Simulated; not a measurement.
Single-point calculation, with input and output: TaTlO3

- system: TaTlO3 (Pm-3m, 5 atoms in the cell)
- method: DFT r2SCAN, scalar-relativistic, plane waves, PAW, no spin polarisation

The structure derives from a Materials Project entry.

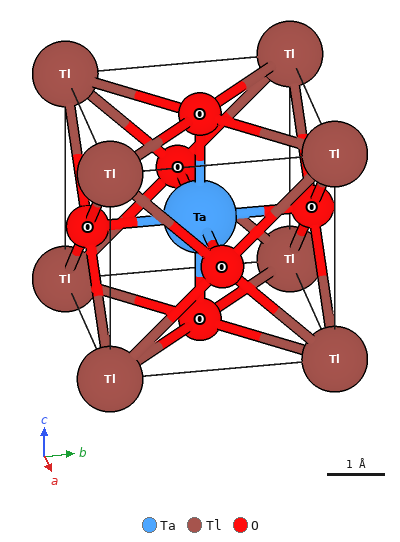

Fig. 1: The structure as given in the input (ball-and-stick view of the cell of the calculation, seen at an oblique angle). An atom can appear more than once, as a periodic image.

Input
```yaml
crystal:
  lattice:
    - [4.082848, 0.0, 0.0]
    - [0.0, 4.082848, 0.0]
    - [0.0, 0.0, 4.082848]
  atoms:
    - { symbol: Ta, position: [0.5, 0.5, 0.5] }
    - { symbol: Tl, position: [0.0, 0.0, 0.0] }
    - { symbol: O, position: [0.5, 0.5, 0.0] }
    - { symbol: O, position: [0.5, 0.0, 0.5] }
    - { symbol: O, position: [0.0, 0.5, 0.5] }
basis:
  ecutwfc: 500
  fft_grid_basis: typed
kpoints:
  mp_grid: { grid: [6, 6, 6] }
hamiltonian:
  xc: r2scan
  pseudopotentials: { kind: paw }
scf:
  occupations: { method: gaussian, width: 0.05 }
  n_extra_bands: 6
output:
  forces: true
  stress: false
  eigenvalues: true
  bader: false
  write_density: false
  volumetric_format: npy
  band_densities:
    - { e_range: [-1.09, -0.48] }
    - { e_range: [0.48, 1.09] }
    - { e_range: [-7.51, -5.16] }
    - { e_range: [-5.16, -2.82] }
    - { e_range: [-7.52, -0.46] }
    - { e_range: [-10.67, -10.35] }
    - { e_range: [-20.51, -18.96] }
  dos:
    e_range: [-30, 8]
    de: 0.02
    method: { smearing: { sigma: 0.03, scheme: gaussian } }
    projected: { site_lists: { O: [O], Ta: [Ta], Tl: [Tl] } }
checkpoint:
  read: start.run
  write: ck
  compress: false
  write_wavefunctions: false
  write_every: 100000
```

Hardware: 2 threads of Arm Neoverse N1, 98 GiB of memory available, shared host.

Launch command:
```bash
dft run input.yaml --threads 2 --pin off --max-ram 4096MiB --backend cpu --events-out ev --progress --plain --runs-dir out
```

Log
```
scf.n_extra_bands = 6 over 22 filled bands (N_el = 44.0): the run solves 28 bands
Engine: dft, aarch64-unknown-linux-gnu
Pseudopotentials: kind: paw
Pseudopotential: Ta, paw, valence charge 13, recommended cutoff 500 eV (meta_gga), Ta.paw
Pseudopotential: Tl, paw, valence charge 13, recommended cutoff 500 eV (meta_gga), Tl.paw
Pseudopotential: O, paw, valence charge 6, recommended cutoff 500 eV (meta_gga), O.paw
Functional definition: r2SCAN
  parameter k0 = 0.174
  parameter k1 = 0.065
  parameter a1 = 4.9479
  exchange = r2scan_x(k0 = k0, k1 = k1, a1 = a1)
  correlation = r2scan_c
Crystal: 5 atoms, lattice volume = 68.060 Å³
Basis set: ecut = 500 eV, 1743 PW (Γ), exchange–correlation on 120×120×120 points (64 copies of the dense FFT grid, shifted against one another)
Bands: 28, of which v1, the nominal top of the filled ones, is band 22 counted from 1 (21 counted from 0)
Symmetry: 48 space group operations
Space group: Pm-3m (ITA 221), of the structure as read, at distance tolerance 4.1e-5 Å
k-points: 20 of 216
Non-local potential: Ta, projectors of the file, l = 0: 3, l = 1: 2, l = 2: 2, l = 3: 1
Non-local potential: Tl, projectors of the file, l = 0: 2, l = 1: 2, l = 2: 2, l = 3: 1
Non-local potential: O, projectors of the file, l = 0: 2, l = 1: 2, l = 2: 1
PAW form: soft (Blöchl's): semilocal exchange-correlation on the pseudo side does not see the compensation charge
PAW frozen core: Ta, regenerated for the run's functional (the file was generated under x = pbe(κ = 0.804, μ = 0.2195149727645171), c = pbe(β = 0.06672455060314922))
PAW frozen core: Tl, regenerated for the run's functional (the file was generated under x = pbe(κ = 0.804, μ = 0.2195149727645171), c = pbe(β = 0.06672455060314922))
PAW frozen core: O, regenerated for the run's functional (the file was generated under x = pbe(κ = 0.804, μ = 0.2195149727645171), c = pbe(β = 0.06672455060314922))
PAW one-centre angular grid: Ta, 590 points (default); XC on 160 Gauss nodes
PAW one-centre angular grid: Tl, 590 points (default); XC on 160 Gauss nodes
PAW one-centre angular grid: O, 302 points (default); XC on 160 Gauss nodes
Initial density: read from a saved state, or passed on in memory by an earlier SCF of this step, an earlier step, the calling program or the single point that the run made first
Stability of the state it starts from, as read at its close in the unpolarized treatment: not read negative (Ritz values of 1 − χ₀K, real part plus size of imaginary part, from 0.97 to 1.5, by its mixing steps under the symmetry group of the SCF that read it)
Initial wavefunctions: pseudopotential atomic-orbital guess
Functional: x = r2scan, c = r2scan; τ floored in thin density (d = 2e-4 eV/Å³)
iter 1 solved again at ethr=1.55e-8 eV; its pass at ethr=3.10e-3 eV (dr2=6.82e-6 eV) is discarded
SCF iter   1: F=—  HF=-23112.729215 eV  |F-HF|=—  |Δ(HF+E_count)|=         —  Δρ=5.54e-6  dr2=2.07e-8  dr2_τ=1.72e-9  ethr=1.55e-8  ⟨swp⟩=3.5  Hψ=4194  notcnv=0
preconditioner: auto → Resta (q_TF=auto, 2.537 Å⁻¹)  ε∞=5.5  [insulator: Δε(μ)=0.986 eV  Ē_g=12.700 eV  σ=0.050 eV  W_gap=1.00  n_scr=18 (ndim 8)  ℏωp=27.0 eV  f_vac=0.000  D(μ)=0.00/eV (n_scr^D=0)  ε∞_Penn≈5.5]
SCF iter   2: F=-23112.729215 eV  HF=-23112.729215 eV  |F-HF|=3.30e-9  |Δ(HF+E_count)|=   5.44e-9  Δρ=3.34e-6  dr2=4.83e-9  dr2_τ=1.01e-9  ethr=4.70e-11  ⟨swp⟩=6.6  Hψ=2143  notcnv=0
SCF 1 converged in 2 iterations: F = -23112.729215 eV  dr2 = 4.83e-9
  greatest PAW one-centre occupation: 0.998 electrons in one spin orbital (limit 2), on the Ta atom at site 0 (counted from 0), in its partial waves of l = 0
NSCF: frozen V_eff on 1 k-points
SCF converged after 2 iterations
Free energy (F): -23112.729215 eV
Harris-Foulkes:  -23112.729215 eV  (|F-HF|=3.30e-9)
Internal energy: -23112.729215 eV  (E = F + TS)
E sigma→0 (E₀):  -23112.729215 eV
Fermi energy:    11.299416 eV
--- Per-component energies (eV) ---
  E_band       = -182.310227
  E_kinetic    = 1221.196372
  E_local      = -2443.709109  (includes V_loc(G=0)·N_el)
  E_nonlocal   = 473.415683
  E_hartree    = 861.536455
  E_xc         = -644.330957
  E_vxc        = -695.938108  (∫ρ·V_xc dr)
  E_paw        = -19089.733751  (= ΣΔE_a)
  E_vpaw       = -503.489931  (= ΣTr[D̂ρ^β])
  E_aug_tail   = 0.003146  (compensation charges beyond the density's cutoff)
  E_vtau       = 43.138056  (kinetic-family band-sum trace: ∫τ·v_τ [+ j·A + Jᵃ·Aᵃ] dr)
  E_ewald      = -3491.294711
  E_core_change = 0.187658  (= ΣΔE_core)
  E_smearing   = -0.000000  (= −TS)
  E_closure    = -0.000000  (closes the sum)
  Σ components = -23112.729215   (vs F -23112.729215, Δ=0.00e0)
--- Forces (eV/Å), atoms counted from 1 ---
  atom   1  Ta     0.00000000    -0.00000000    -0.00000000
  atom   2  Tl     0.00000000     0.00000000     0.00000000
  atom   3  O      0.00000000     0.00000000     0.00000000
  atom   4  O      0.00000000    -0.00000000    -0.00000000
  atom   5  O      0.00000000     0.00000000     0.00000000
  max |Σ_I F_I| component: 9.89e-29 eV/Å
--- Band table (eV; the first three rows and the last of 20) ---
  k-point 0: bands = ["-60.4846", "-26.1984", "-26.1984", "-26.1984", "-9.1848", "-8.4181", "-8.4181", "0.7778", "0.7778", "0.8257", "0.8257", "0.8257", "6.3263", "6.3263", "6.3263", "6.9795", "8.2022", "8.2022", "8.2022", "8.3759", "8.3759", "8.3759", "11.8103", "11.8103", "11.8103", "15.6290", "15.6290", "19.3896"]
  k-point 1: bands = ["-60.4845", "-26.2161", "-26.1978", "-26.1978", "-9.0821", "-8.4111", "-8.2970", "0.7482", "0.7960", "0.7960", "0.8053", "0.8286", "5.5352", "6.3781", "6.3781", "6.5789", "7.8669", "7.8669", "8.1932", "8.3610", "8.3610", "8.7464", "11.8059", "12.4714", "12.4714", "15.6362", "16.4821", "17.8143"]
  k-point 2: bands = ["-60.4844", "-26.2510", "-26.1966", "-26.1966", "-8.9331", "-8.3971", "-7.9619", "0.6892", "0.7382", "0.7382", "0.8345", "0.8612", "4.4996", "5.3100", "6.4756", "6.4756", "7.3058", "7.3058", "8.1759", "8.4479", "8.4479", "10.0195", "11.7972", "13.6291", "13.6291", "15.4505", "15.6495", "18.0385"]
  k-point 19: bands = ["-60.4837", "-26.2628", "-26.2628", "-26.2628", "-7.6933", "-7.6933", "-7.6933", "0.8717", "0.8717", "0.8717", "0.9205", "0.9205", "3.8112", "4.0120", "4.0120", "4.6505", "4.6505", "4.6505", "7.7143", "9.1993", "9.1993", "9.1993", "15.4194", "15.4194", "15.4194", "18.1072", "18.1072", "18.1072"]
--- Band densities, each state counted as filled ---
  window                                       electrons  max residual (eV)  cut levels
  e_range: [-1.09, -0.48]                       0.250000             1.0e-6           0
  e_range: [0.48, 1.09]                         0.166667             5.0e-5           0
  e_range: [-7.51, -5.16]                       6.861111             2.3e-6           0
  e_range: [-5.16, -2.82]                       9.324074             2.2e-6           0
  e_range: [-7.52, -0.46]                      20.000000             2.3e-6           0
  e_range: [-10.67, -10.35]                    10.000000             2.2e-6           0
  e_range: [-20.51, -18.96]                     6.000000             1.4e-6           0
```

Results in brief

```json
{"quantity": "outcome", "value": "converged"}
{"quantity": "space group (tolerance 0.01 Å)", "value": "Pm-3m (221)"}
{"quantity": "electrons treated", "value": "44"}
{"quantity": "free energy", "value": "−23112.7292 eV"}
{"quantity": "Fermi energy", "value": "11.299 eV"}
{"quantity": "gap on the k-point mesh", "value": "0.99 eV"}
{"quantity": "largest force (length of the vector)", "value": "under 0.001 eV/Å"}
{"quantity": "wall time", "value": "5 s (CPU time 8.7 s)"}
{"quantity": "peak memory", "value": "0.47 GiB"}
```

Notes

Spin–orbit coupling is left out, which matters for Ta and Tl.
